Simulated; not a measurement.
# MnO2: magnetic order and moments, part 2 of 3

Aim, for MnO2: find which magnetic order is lowest.

DFT PBE+U, scalar-relativistic, plane waves, PAW. The steps go on from the part before.

## Step 4: Relaxing from the start: ferromagnetic

input.yaml reads:

```yaml
crystal:
  lattice:
    - [2.8565781804, 0.0, 0.0]
    - [-1.4282890902, 2.4738692722, 0.0]
    - [0.0, 0.0, 4.6013740589]
  atoms:
    - { symbol: Mn, position: [0.0, 0.0, 0.5], spin: 4.0 }
    - { symbol: O, position: [0.6666666667, 0.3333333333, 0.29370743] }
    - { symbol: O, position: [0.3333333333, 0.6666666667, 0.70629257] }
basis:
  ecutwfc: 420
kpoints:
  mp_grid: { grid: [12, 12, 6] }
hamiltonian:
  xc: pbe
  hubbard: { sites: [{ species: Mn, l: d, u_eff: 3.9 }] }
scf:
  occupations: { method: gaussian, width: 0.02 }
output:
  forces: true
  stress: true
  eigenvalues: true
  populations: true
magnetization:
  spin_polarized: true
relax:
  adjacent_minimum: "off"
  f_tol: 0.01
  max_steps: 60
  cell: { stress_tol: 0.05 }
```

Command:

```bash
> dft run input.yaml --threads 1 --pin off --max-ram 2560MiB --backend cpu --events-out ev --progress --plain --runs-dir out
```

Output:

```text
Warning: RAYON_NUM_THREADS=1 ignored (pool sized by the plan → 1); use --threads N
Mn: projections on atomic orbitals take those of the free atom [Ne] 3s2 3p6 3d5 4s2, of charge +0.00 (hamiltonian.pseudopotentials.projection_atoms); the dataset's partial waves leave at most 9.0e-7 of an orbital's norm unspanned inside its sphere
O: projections on atomic orbitals take those of the free atom [He] 2s2 2p4, of charge +0.00 (hamiltonian.pseudopotentials.projection_atoms); the dataset's partial waves leave at most 1.9e-8 of an orbital's norm unspanned inside its sphere
[... 9 set-up lines as earlier in the session ...]
Crystal: 3 atoms, lattice volume = 32.517 Å³
Basis set: ecut = 420 eV, 615 PW (Γ), exchange–correlation on 40×40×64 points (8 copies of the dense FFT grid, shifted against one another)
Bands: 20, of which v1, the nominal top of the filled ones, is band 14 counted from 1 (13 counted from 0)
[... 2 set-up lines as earlier in the session ...]
Magnetic group: BNS 164.85 (UNI 1315), of the structure as read, at distance tolerance 3.2e-5 Å
k-points: 100 of 864
[... 5 set-up lines as earlier in the session ...]
Initial density: superposition of atomic densities (chi_scale 0.1, normalization cell, long waves kept (reshape's long-wave potential 0.12 eV rms))
Starting moments: Σ|m| = 4 μB on 1 of 3 sites
[... 2 set-up lines as earlier in the session ...]
SCF iter   1: F=—  HF=-5032.284776 eV  |F-HF|=—  |Δ(HF+E_count)|=         —  Δρ=1.11e-1 (↑1.11e-1 ↓9.23e-2)  dr2=1.38e1  dr2_m=2.53e-1  M=3.000 μB ∫|m|=3.845 μB  β_m=0.30  ethr=3.10e-3  ⟨swp⟩=5.5  Hψ=17291  notcnv=0
preconditioner: auto → none  [insulator: Δε(μ)=0.062 eV  Ē_g=14.258 eV  σ=0.020 eV  W_gap=0.97  n_scr=8 (ndim 8)  ℏωp=28.4 eV  f_vac=0.091  D(μ)=0.05/eV (n_scr^D=0)  ε∞_Penn≈5.0]
SCF iter   2: F=—  HF=-5032.276307 eV  |F-HF|=—  |Δ(HF+E_count)|=   8.47e-3  Δρ=1.19e-1 (↑1.19e-1 ↓8.11e-2)  dr2=9.96e0  dr2_m=4.51e-1  M=3.000 μB ∫|m|=3.639 μB  β_m=0.30  ethr=3.10e-3  ⟨swp⟩=3.5  Hψ=10376  notcnv=0  defer=337
SCF iter   3: F=—  HF=-5030.861584 eV  |F-HF|=—  |Δ(HF+E_count)|=    1.41e0  Δρ=3.11e-2 (↑3.11e-2 ↓2.74e-2)  dr2=4.16e-1  dr2_m=9.93e-2  M=3.000 μB ∫|m|=3.801 μB  β_m=0.30  ethr=3.10e-3  ⟨swp⟩=3.5  Hψ=9568  notcnv=0  defer=378
SCF iter   4: F=—  HF=-5030.992107 eV  |F-HF|=—  |Δ(HF+E_count)|=   1.31e-1  Δρ=2.18e-2 (↑2.18e-2 ↓1.42e-2)  dr2=1.93e-1  dr2_m=4.23e-2  M=3.000 μB ∫|m|=3.792 μB  β_m=1.00  ethr=1.54e-3  ⟨swp⟩=2.8  Hψ=7295  notcnv=0  defer=378
SCF iter   5: F=—  HF=-5031.067611 eV  |F-HF|=—  |Δ(HF+E_count)|=   7.55e-2  Δρ=1.64e-2 (↑1.64e-2 ↓7.54e-3)  dr2=1.77e-1  dr2_m=7.00e-3  M=3.000 μB ∫|m|=3.711 μB  β_m=0.30  ethr=7.13e-4  ⟨swp⟩=2.8  Hψ=6861  notcnv=0  defer=382
SCF iter   6: F=—  HF=-5031.080634 eV  |F-HF|=—  |Δ(HF+E_count)|=   1.30e-2  Δρ=4.56e-3 (↑4.56e-3 ↓2.04e-3)  dr2=2.66e-3  dr2_m=3.12e-3  M=3.000 μB ∫|m|=3.690 μB  β_m=0.30  ethr=6.56e-4  ⟨swp⟩=2.2  Hψ=5753  notcnv=0  defer=386
Mixer restart at iter 6: flushing history
spin-set hold released at iteration 6 (site moments contracting): the magnetisation degrees of freedom join the quasi-Newton model from the next iteration; the mixer history was flushed
SCF iter   7: F=—  HF=-5031.100255 eV  |F-HF|=—  |Δ(HF+E_count)|=   1.96e-2  Δρ=3.94e-3 (↑3.33e-3 ↓3.94e-3)  dr2=2.89e-4  dr2_m=3.82e-3  M=3.000 μB ∫|m|=3.657 μB  β_m=0.65  ethr=9.87e-6  ⟨swp⟩=2.2  Hψ=6185  notcnv=0  defer=386
SCF iter   8: F=—  HF=-5031.147523 eV  |F-HF|=—  |Δ(HF+E_count)|=   4.73e-2  Δρ=1.54e-2 (↑1.54e-2 ↓4.34e-3)  dr2=1.17e-1  dr2_m=9.98e-3  M=3.000 μB ∫|m|=3.546 μB  β_m=0.19  ethr=1.07e-6  ⟨swp⟩=3.0  Hψ=9648  notcnv=0  defer=386  recentre
SCF iter   9: F=—  HF=-5031.123478 eV  |F-HF|=—  |Δ(HF+E_count)|=   2.40e-2  Δρ=3.81e-3 (↑3.28e-3 ↓3.81e-3)  dr2=1.34e-4  dr2_m=3.71e-3  M=3.000 μB ∫|m|=3.586 μB  β_m=0.37  ethr=1.07e-6  ⟨swp⟩=3.1  Hψ=10070  notcnv=0  defer=386
SCF iter  10: F=—  HF=-5031.137938 eV  |F-HF|=—  |Δ(HF+E_count)|=   1.45e-2  Δρ=1.53e-3 (↑6.71e-4 ↓1.53e-3)  dr2=2.40e-4  dr2_m=3.54e-4  M=3.000 μB ∫|m|=3.470 μB  β_m=0.44  ethr=4.95e-7  ⟨swp⟩=2.7  Hψ=8634  notcnv=0  defer=390
SCF iter  11: F=—  HF=-5031.138873 eV  |F-HF|=—  |Δ(HF+E_count)|=   9.35e-4  Δρ=2.36e-4 (↑2.31e-4 ↓2.36e-4)  dr2=4.79e-6  dr2_m=1.36e-5  M=3.000 μB ∫|m|=3.429 μB  β_m=0.72  ethr=4.95e-7  ⟨swp⟩=2.0  Hψ=7194  notcnv=0  defer=390
SCF iter  12: F=—  HF=-5031.138883 eV  |F-HF|=—  |Δ(HF+E_count)|=   1.03e-5  Δρ=8.22e-5 (↑3.03e-5 ↓8.22e-5)  dr2=7.63e-7  dr2_m=8.46e-7  M=3.000 μB ∫|m|=3.427 μB  β_m=0.76  ethr=1.78e-8  ⟨swp⟩=2.3  Hψ=6187  notcnv=0  defer=390
SCF iter  13: F=—  HF=-5031.138884 eV  |F-HF|=—  |Δ(HF+E_count)|=   4.25e-7  Δρ=1.74e-5 (↑1.74e-5 ↓9.97e-6)  dr2=1.12e-7  dr2_m=2.00e-8  M=3.000 μB ∫|m|=3.426 μB  β_m=0.69  ethr=2.82e-9  ⟨swp⟩=2.6  Hψ=7134  notcnv=0  defer=390
SCF iter  14: F=-5031.138884 eV  HF=-5031.138884 eV  |F-HF|=2.52e-9  |Δ(HF+E_count)|=   3.07e-8  Δρ=3.84e-6 (↑3.84e-6 ↓2.72e-6)  dr2=5.36e-9  dr2_m=1.69e-9  M=3.000 μB ∫|m|=3.426 μB  ethr=3.70e-10  ⟨swp⟩=10.0  Hψ=19484  notcnv=0
SCF 1 converged in 14 iterations: F = -5031.138884 eV  dr2 = 5.36e-9
relax step   1: F+E_penalty+E_count = -5031.13888368 eV  Δ(F+E_penalty+E_count) = +0.000e0 eV  max|allowed force component| = 4.588e-1 eV/Å  Δτ_max = 0.0000 Å  P = +10.039 GPa  Ω = 32.517 Å³  (14 SCF iters, dr2 threshold 1.00e-7 eV, accepted)
[... from here on, the SCF cycles and remarks between the steps are left out ...]
relax step   2: F+E_penalty+E_count = -5031.17371017 eV  Δ(F+E_penalty+E_count) = -3.483e-2 eV  max|allowed force component| = 3.885e-1 eV/Å  Δτ_max = 0.0490 Å  P = +4.293 GPa  Ω = 34.808 Å³  energy of the carried Pulay correction = -1.058e-2 eV  (10 SCF iters, dr2 threshold 3.00e-7 eV, accepted)
relax step   3: F+E_penalty+E_count = -5031.18400260 eV  Δ(F+E_penalty+E_count) = -1.029e-2 eV  max|allowed force component| = 1.198e-1 eV/Å  Δτ_max = 0.0095 Å  P = +1.013 GPa  Ω = 35.154 Å³  energy of the carried Pulay correction = -1.212e-2 eV  (8 SCF iters, dr2 threshold 3.00e-7 eV, accepted)
relax step   4: F+E_penalty+E_count = -5031.18506573 eV  Δ(F+E_penalty+E_count) = -1.063e-3 eV  max|allowed force component| = 9.287e-3 eV/Å  Δτ_max = 0.0073 Å  P = +0.054 GPa  Ω = 35.143 Å³  energy of the carried Pulay correction = -1.207e-2 eV  (6 SCF iters, dr2 threshold 3.00e-7 eV, accepted)
relax step   5: F+E_penalty+E_count = -5031.18512858 eV  Δ(F+E_penalty+E_count) = -6.285e-5 eV  max|allowed force component| = 1.648e-4 eV/Å  Δτ_max = 0.0009 Å  P = +0.002 GPa  Ω = 35.130 Å³  energy of the carried Pulay correction = -1.201e-2 eV  (6 SCF iters, dr2 threshold 7.68e-9 eV, accepted)
relax step   6: F+E_penalty+E_count = -5031.20428918 eV  Δ(F+E_penalty+E_count) = -1.916e-2 eV  max|allowed force component| = 4.798e-4 eV/Å  Δτ_max = 0.0000 Å  P = +0.898 GPa  Ω = 35.130 Å³  stress off target by 1.17e0 GPa  SCF on the basis re-selected at this cell (its energy is not comparable with the rows above)  (9 SCF iters)
relax step   7: F+E_penalty+E_count = -5031.20434341 eV  Δ(F+E_penalty+E_count) = -5.423e-5 eV  max|allowed force component| = 1.236e-2 eV/Å  Δτ_max = 0.0188 Å  P = +0.393 GPa  Ω = 35.902 Å³  energy of the carried Pulay correction = -3.924e-3 eV  (8 SCF iters, dr2 threshold 3.00e-7 eV, accepted)
relax step   8: F+E_penalty+E_count = -5031.20151910 eV  Δ(F+E_penalty+E_count) = +2.824e-3 eV  max|allowed force component| = 5.923e-3 eV/Å  Δτ_max = 0.0168 Å  P = +0.115 GPa  Ω = 36.614 Å³  energy of the carried Pulay correction = -8.082e-3 eV  (6 SCF iters, dr2 threshold 3.00e-7 eV, accepted)
relax step   9: F+E_penalty+E_count = -5031.20152143 eV  Δ(F+E_penalty+E_count) = -2.325e-6 eV  max|allowed force component| = 1.068e-3 eV/Å  Δτ_max = 0.0005 Å  P = +0.002 GPa  Ω = 36.618 Å³  energy of the carried Pulay correction = -8.094e-3 eV  (6 SCF iters, dr2 threshold 6.13e-8 eV, accepted)
relax step  10: F+E_penalty+E_count = -5031.21173188 eV  Δ(F+E_penalty+E_count) = -1.021e-2 eV  max|allowed force component| = 1.231e-3 eV/Å  Δτ_max = 0.0000 Å  P = +0.198 GPa  Ω = 36.618 Å³  stress off target by 5.68e-1 GPa  SCF on the basis re-selected at this cell (its energy is not comparable with the rows above)  (9 SCF iters)
relax step  11: F+E_penalty+E_count = -5031.21012400 eV  Δ(F+E_penalty+E_count) = +1.608e-3 eV  max|allowed force component| = 2.399e-3 eV/Å  Δτ_max = 0.0156 Å  P = +0.104 GPa  Ω = 37.279 Å³  energy of the carried Pulay correction = -3.281e-3 eV  (6 SCF iters, dr2 threshold 3.00e-7 eV, accepted)
relax step  12: F+E_penalty+E_count = -5031.20837125 eV  Δ(F+E_penalty+E_count) = +1.753e-3 eV  max|allowed force component| = 8.457e-3 eV/Å  Δτ_max = 0.0077 Å  P = -0.043 GPa  Ω = 37.645 Å³  energy of the carried Pulay correction = -5.299e-3 eV  (6 SCF iters, dr2 threshold 1.43e-7 eV, accepted)
relax step  13: F+E_penalty+E_count = -5031.20823165 eV  Δ(F+E_penalty+E_count) = +1.396e-4 eV  max|allowed force component| = 1.400e-3 eV/Å  Δτ_max = 0.0011 Å  P = +0.009 GPa  Ω = 37.670 Å³  energy of the carried Pulay correction = -5.444e-3 eV  (5 SCF iters, dr2 threshold 7.55e-9 eV, accepted)
relax step  14: F+E_penalty+E_count = -5031.21467742 eV  Δ(F+E_penalty+E_count) = -6.446e-3 eV  max|allowed force component| = 1.276e-3 eV/Å  Δτ_max = 0.0000 Å  P = +0.083 GPa  Ω = 37.670 Å³  stress off target by 3.35e-1 GPa  SCF on the basis re-selected at this cell (its energy is not comparable with the rows above)  (9 SCF iters)
relax step  15: F+E_penalty+E_count = -5031.21303706 eV  Δ(F+E_penalty+E_count) = +1.640e-3 eV  max|allowed force component| = 3.371e-4 eV/Å  Δτ_max = 0.0110 Å  P = +0.032 GPa  Ω = 38.163 Å³  energy of the carried Pulay correction = -2.341e-3 eV  (6 SCF iters, dr2 threshold 2.81e-7 eV, accepted)
relax step  16: F+E_penalty+E_count = -5031.21187717 eV  Δ(F+E_penalty+E_count) = +1.160e-3 eV  max|allowed force component| = 1.945e-3 eV/Å  Δτ_max = 0.0055 Å  P = +0.012 GPa  Ω = 38.408 Å³  energy of the carried Pulay correction = -3.596e-3 eV  (6 SCF iters, dr2 threshold 3.15e-8 eV, accepted)
relax step  17: F+E_penalty+E_count = -5031.21595590 eV  Δ(F+E_penalty+E_count) = -4.079e-3 eV  max|allowed force component| = 2.090e-3 eV/Å  Δτ_max = 0.0000 Å  P = +0.054 GPa  Ω = 38.408 Å³  stress off target by 2.16e-1 GPa  SCF on the basis re-selected at this cell (its energy is not comparable with the rows above)  (7 SCF iters)
relax step  18: F+E_penalty+E_count = -5031.21446749 eV  Δ(F+E_penalty+E_count) = +1.488e-3 eV  max|allowed force component| = 8.126e-5 eV/Å  Δτ_max = 0.0085 Å  P = +0.016 GPa  Ω = 38.807 Å³  energy of the carried Pulay correction = -1.818e-3 eV  (6 SCF iters, dr2 threshold 1.17e-7 eV, accepted)
relax step  19: F+E_penalty+E_count = -5031.21385482 eV  Δ(F+E_penalty+E_count) = +6.127e-4 eV  max|allowed force component| = 8.109e-4 eV/Å  Δτ_max = 0.0029 Å  P = +0.007 GPa  Ω = 38.940 Å³  energy of the carried Pulay correction = -2.457e-3 eV  (6 SCF iters, dr2 threshold 7.48e-9 eV, accepted)
relax step  20: F+E_penalty+E_count = -5031.21655061 eV  Δ(F+E_penalty+E_count) = -2.696e-3 eV  max|allowed force component| = 8.801e-4 eV/Å  Δτ_max = 0.0000 Å  P = +0.032 GPa  Ω = 38.940 Å³  stress off target by 1.38e-1 GPa  SCF on the basis re-selected at this cell (its energy is not comparable with the rows above)  (7 SCF iters)
relax step  21: F+E_penalty+E_count = -5031.21516095 eV  Δ(F+E_penalty+E_count) = +1.390e-3 eV  max|allowed force component| = 1.574e-3 eV/Å  Δτ_max = 0.0074 Å  P = +0.018 GPa  Ω = 39.287 Å³  energy of the carried Pulay correction = -1.556e-3 eV  (6 SCF iters, dr2 threshold 4.73e-8 eV, accepted)
relax step  22: F+E_penalty+E_count = -5031.21492417 eV  Δ(F+E_penalty+E_count) = +2.368e-4 eV  max|allowed force component| = 7.039e-4 eV/Å  Δτ_max = 0.0010 Å  P = +0.006 GPa  Ω = 39.339 Å³  energy of the carried Pulay correction = -1.795e-3 eV  (9 SCF iters, accepted)
relax step  23: F+E_penalty+E_count = -5031.21685791 eV  Δ(F+E_penalty+E_count) = -1.934e-3 eV  max|allowed force component| = 8.519e-4 eV/Å  Δτ_max = 0.0000 Å  P = +0.024 GPa  Ω = 39.339 Å³  stress off target by 9.37e-2 GPa  SCF on the basis re-selected at this cell (its energy is not comparable with the rows above)  (7 SCF iters)
relax step  24: F+E_penalty+E_count = -5031.21577902 eV  Δ(F+E_penalty+E_count) = +1.079e-3 eV  max|allowed force component| = 5.785e-4 eV/Å  Δτ_max = 0.0055 Å  P = -0.006 GPa  Ω = 39.607 Å³  energy of the carried Pulay correction = -1.160e-3 eV  (6 SCF iters, dr2 threshold 2.20e-8 eV, accepted)
relax step  25: F+E_penalty+E_count = -5031.21692560 eV  Δ(F+E_penalty+E_count) = -1.147e-3 eV  max|allowed force component| = 4.001e-4 eV/Å  Δτ_max = 0.0000 Å  P = +0.004 GPa  Ω = 39.607 Å³  stress off target by 5.72e-2 GPa  SCF on the basis re-selected at this cell (its energy is not comparable with the rows above)  (8 SCF iters)
relax step  26: F+E_penalty+E_count = -5031.21610403 eV  Δ(F+E_penalty+E_count) = +8.216e-4 eV  max|allowed force component| = 3.380e-4 eV/Å  Δτ_max = 0.0042 Å  P = -0.000 GPa  Ω = 39.808 Å³  energy of the carried Pulay correction = -8.627e-4 eV  (6 SCF iters, dr2 threshold 8.17e-9 eV, accepted)
relax step  27: F+E_penalty+E_count = -5031.21695182 eV  Δ(F+E_penalty+E_count) = -8.478e-4 eV  max|allowed force component| = 3.045e-4 eV/Å  Δτ_max = 0.0000 Å  P = +0.007 GPa  Ω = 39.808 Å³  stress off target by 4.47e-2 GPa  SCF on the basis re-selected at this cell (its energy is not comparable with the rows above)  (6 SCF iters)
basis re-selected at this cell: Δ(F+E_penalty+E_count) = -8.478e-4 eV, ΔP = +0.007 GPa vs the last step (what re-selecting the basis moved, of the pressure what is left beyond the Pulay correction that the steps carried, after the strain that the cell walked since its last selection, with what the two solves' SCF thresholds leave and, on support functions, any second-order correction that the steps lacked; it is no measure of the basis error at this ecutwfc). The dense FFT grid was sized anew with the basis: this SCF ran on 20×20×40 points, the steps before it on 20×20×36, so part of this shift can come from that change (see relax.cell in the input reference). This SCF's stress stands 4.47e-2 GPa from its target on what of the cell is left free (relax.cell.stress_tol is 5.00e-2 GPa) and its largest allowed force component is 3.05e-4 eV/Å (relax.f_tol is 1.00e-2 eV/Å): within both
SCF converged after 6 iterations
Magnetization: 3.0000 μB (15.0000 up, 12.0000 down)
Absolute magnetization: 3.6287 μB (∫|ρ↑−ρ↓|, with the PAW one-centre terms)
Spin contamination: 0.1505 ħ² per cell (⟨S²⟩ above its minimum at these occupations)
Per-site moments (μB) at R_I (Å): [(2.8637589150139844, 0.7986466451822717), (-0.14014362054984758, 0.7986466451822717), (-0.14014362054984775, 0.798646645182272)]
Free energy (F): -5031.216952 eV
Harris-Foulkes:  -5031.216952 eV  (|F-HF|=6.82e-11)
Internal energy: -5031.216952 eV  (E = F + TS)
E sigma→0 (E₀):  -5031.216952 eV
Fermi energy:    5.397608 eV
--- Per-component energies (eV) ---
  E_band       = -441.108738
  E_kinetic    = 645.894579
  E_local      = -4436.246275  (includes V_loc(G=0)·N_el)
  E_nonlocal   = 334.145828
  E_hartree    = 1856.058019
  E_xc         = -259.837868
  E_vxc        = -331.875766  (∫ρ·V_xc dr)
  E_hubbard    = 2.302288  (on-site DFT+U / exact-exchange correction)
  E_vhub       = -5.145733  (the Hubbard potential's part of the band-sum identity)
  E_paw        = -1610.848863  (= ΣΔE_a)
  E_vpaw       = -360.002417  (= ΣTr[D̂ρ^β])
  E_aug_tail   = 0.004815  (compensation charges beyond the density's cutoff)
  E_ewald      = -1562.689475
  E_smearing   = -0.000000  (= −TS)
  E_closure    = 0.000000  (closes the sum)
  Σ components = -5031.216952   (vs F -5031.216952, Δ=0.00e0)
--- Forces (eV/Å), atoms counted from 1 ---
  atom   1  Mn     0.00000000     0.00000000     0.00000000
  atom   2  O     -0.00000000    -0.00000000    -0.00030451
  atom   3  O      0.00000000     0.00000000     0.00030451
  max |Σ_I F_I| component: 0.00e0 eV/Å
--- Stress (GPa, compression-positive) ---
       -0.012479       0.000000      -0.000000
        0.000000      -0.012479      -0.000000
       -0.000000      -0.000000       0.044658
  P = ⅓ Tr σ = 0.0066 GPa (0.066 kbar)
--- Band table (eV; the first three rows and the last of 200) ---
  k-point 0 ↑: bands = ["-76.9315", "-45.5805", "-45.5630", "-45.5630", "-13.9041", "-11.7771", "-1.6853", "-1.1537", "-1.1537", "0.8271", "0.8271", "3.8459", "3.9791", "4.0031", "4.0031", "7.6091", "7.6091", "11.5638", "15.0062", "17.1995"]
  k-point 1 ↑: bands = ["-76.9315", "-45.5805", "-45.5630", "-45.5630", "-13.8997", "-11.7851", "-1.6523", "-1.1535", "-1.1535", "0.8270", "0.8270", "3.7374", "4.0020", "4.0020", "4.0084", "7.6109", "7.6109", "11.8134", "14.8315", "17.0316"]
  k-point 2 ↑: bands = ["-76.9315", "-45.5805", "-45.5630", "-45.5630", "-13.8909", "-11.8011", "-1.5845", "-1.1531", "-1.1531", "0.8266", "0.8266", "3.5611", "3.9990", "3.9990", "4.0259", "7.6144", "7.6144", "12.4817", "14.2635", "16.7719"]
  k-point 99 ↓: bands = ["-73.2464", "-42.1452", "-42.1452", "-41.8304", "-12.3735", "-12.3735", "0.3939", "0.3939", "0.6299", "2.4718", "2.7046", "2.7046", "7.9282", "8.3393", "8.3393", "9.1230", "9.1230", "17.7638", "19.2351", "19.2351"]
Occupation matrices written to <dir>
--- Relaxed structure (19 steps of the walk, 19 accepted, 8 SCFs on fresh bases) ---
  F+E_penalty+E_count = -5031.21695182 eV   max|allowed force component| = 3.045e-4 eV/Å   (the final SCF, on the basis selected at the relaxed cell)
  cell:  # Å, volume = 39.8080 Å³
    - [2.920139260717062, 0.0, 1.3789222743385416e-33]
    - [-1.460069630358531, 2.5289147823692857, 3.056902956818889e-34]
    - [2.2211669982696546e-33, 1.8509724985580453e-33, 5.390547894889893]
  atoms:
    - { symbol: Mn, position: [-1.2272716567232203e-33, -6.0831166711809345e-34, 0.49999999999999994] }
    - { symbol: O, position: [0.6666666666666667, 0.33333333333333337, 0.3234115856506958] }
    - { symbol: O, position: [0.33333333333333337, 0.6666666666666667, 0.6765884143493043] }
--- Löwdin populations: 3 sites ---
  site symbol       q [e]    m [muB]
     0     Mn     13.5292     3.2639
     1      O      6.6738    -0.1457
     2      O      6.6738    -0.1457
  spilling = 0.004565 (of n_electrons = 27.000000)
```

It took 4.7 min on 1 thread of Arm Neoverse V1, shared host; peak memory 0.45 GiB.

Step by step:

| step | energy from step 1 (eV/cell) | largest force component (eV/Å) | pressure (GPa) | volume (Å³) |
| --- | --- | --- | --- | --- |
| 1 | 0.0000 | 0.4588 | 10.04 | 32.52 |
| 2 | -0.0348 | 0.3885 | 4.29 | 34.81 |
| 3 | -0.0451 | 0.1198 | 1.01 | 35.15 |
| 4 | -0.0462 | 0.0093 | 0.05 | 35.14 |
| 5 | -0.0462 | 0.0002 | 0.00 | 35.13 |
| 6 | -0.0654 | 0.0005 | 0.90 | 35.13 |
| 7 | -0.0655 | 0.0124 | 0.39 | 35.90 |
| 8 | -0.0626 | 0.0059 | 0.12 | 36.61 |
| 9 | -0.0626 | 0.0011 | 0.00 | 36.62 |
| 10 | -0.0728 | 0.0012 | 0.20 | 36.62 |
| 11 | -0.0712 | 0.0024 | 0.10 | 37.28 |
| 12 | -0.0695 | 0.0085 | -0.04 | 37.64 |
| 13 | -0.0693 | 0.0014 | 0.01 | 37.67 |
| 14 | -0.0758 | 0.0013 | 0.08 | 37.67 |
| 15 | -0.0742 | 0.0003 | 0.03 | 38.16 |
| 16 | -0.0730 | 0.0019 | 0.01 | 38.41 |
| 17 | -0.0771 | 0.0021 | 0.05 | 38.41 |
| 18 | -0.0756 | 0.0001 | 0.02 | 38.81 |
| 19 | -0.0750 | 0.0008 | 0.01 | 38.94 |
| 20 | -0.0777 | 0.0009 | 0.03 | 38.94 |
| 21 | -0.0763 | 0.0016 | 0.02 | 39.29 |
| 22 | -0.0760 | 0.0007 | 0.01 | 39.34 |
| 23 | -0.0780 | 0.0009 | 0.02 | 39.34 |
| 24 | -0.0769 | 0.0006 | -0.01 | 39.61 |
| 25 | -0.0780 | 0.0004 | 0.00 | 39.61 |
| 26 | -0.0772 | 0.0003 | 0.00 | 39.81 |
| 27 | -0.0781 | 0.0003 | 0.01 | 39.81 |

Step 1 is the start. Steps 6, 10, 14, 17, 20, 23, 25, 27 each repeat the geometry before them on a plane-wave basis chosen anew, so the energy can jump there without any move. The walk judges its steps with a correction for the finite basis (Pulay term) that this column leaves out, so accepted steps can climb here and lower ones be refused.

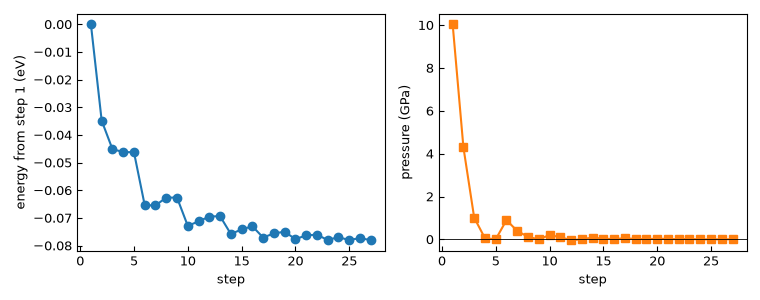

Energy and pressure along the relaxation.

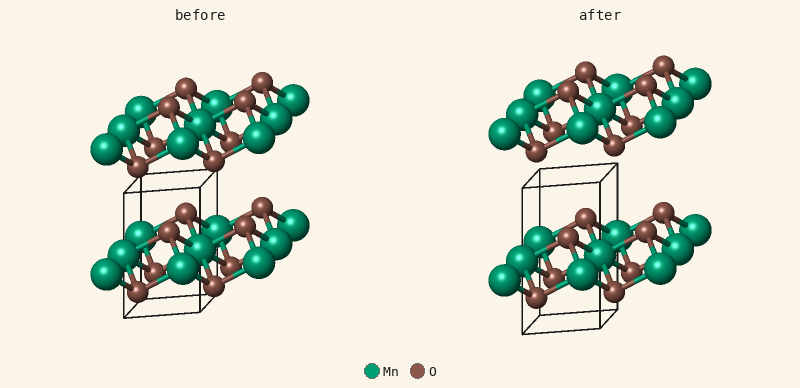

The structure before (left) and after (right) the relaxation, drawn at the same scale.

|  | before | after | change |
| --- | --- | --- | --- |
| a (Å) | 2.857 | 2.920 | +2.2 % |
| b (Å) | 2.857 | 2.920 | +2.2 % |
| c (Å) | 4.601 | 5.391 | +17.2 % |
| volume (Å³/atom) | 10.84 | 13.27 | +22.4 % |
| shortest distance (Å) | 1.903 | 1.936 | +1.7 % |
| space group (0.01 Å) | P-3m1 | P-3m1 | same |

The end holds layers, chains or molecules that no bond joins, and this functional has no dispersion term, so the space between them comes out too large.

The run keeps the 12 symmetry operations of the start, so it could not have lowered the symmetry.

Read-out: -1677.0723 eV/atom at zero smearing, volume 13.27 Å³/atom and a gap of 1.84 eV on the mesh. Site moments in spheres: Mn +2.86, O -0.14 (×2) μB; cell moment 3.00 μB.

[end of part 2 of 3]
